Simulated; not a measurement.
# PtSe₂: electron bands

Sudovikovite (PtSe₂), trigonal, space group P3̄m1 (No. 164); a = 3.724 Å and c = 5.062 Å. The plot shows bands computed with RPBE (a plane-wave cutoff of 420 eV and 12 × 12 × 6 k-points). Dots are the computed points. Zero is the Fermi level.

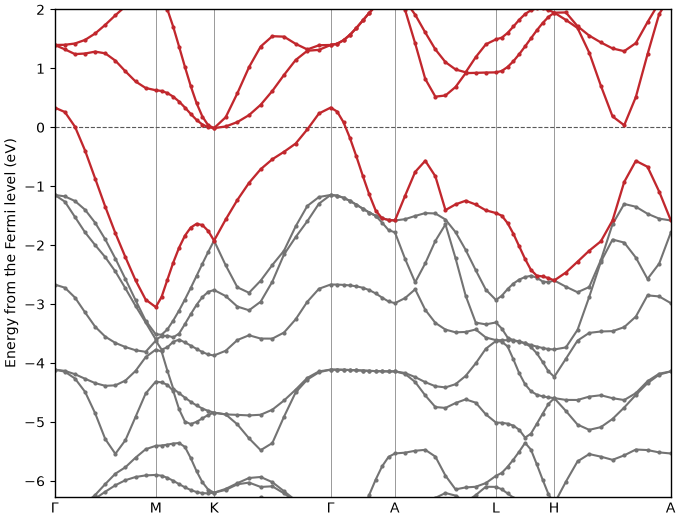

There is no gap: three bands pass through the Fermi level on the path. The lowest of them runs from −3.05 eV at M to 0.33 eV at Γ. Another, higher up, runs from −0.01 eV at K to 2.24 eV at A. The run leaves out spin–orbit coupling, which for Pt splits and shifts bands noticeably.

The run (SCF, bands and DOS, RPBE, PtSe2, 3 atoms, k-mesh 12×12×6, cutoff 420 eV, dense mesh 18×18×10) took 20 s on 2 threads of Arm Neoverse V2, shared host.
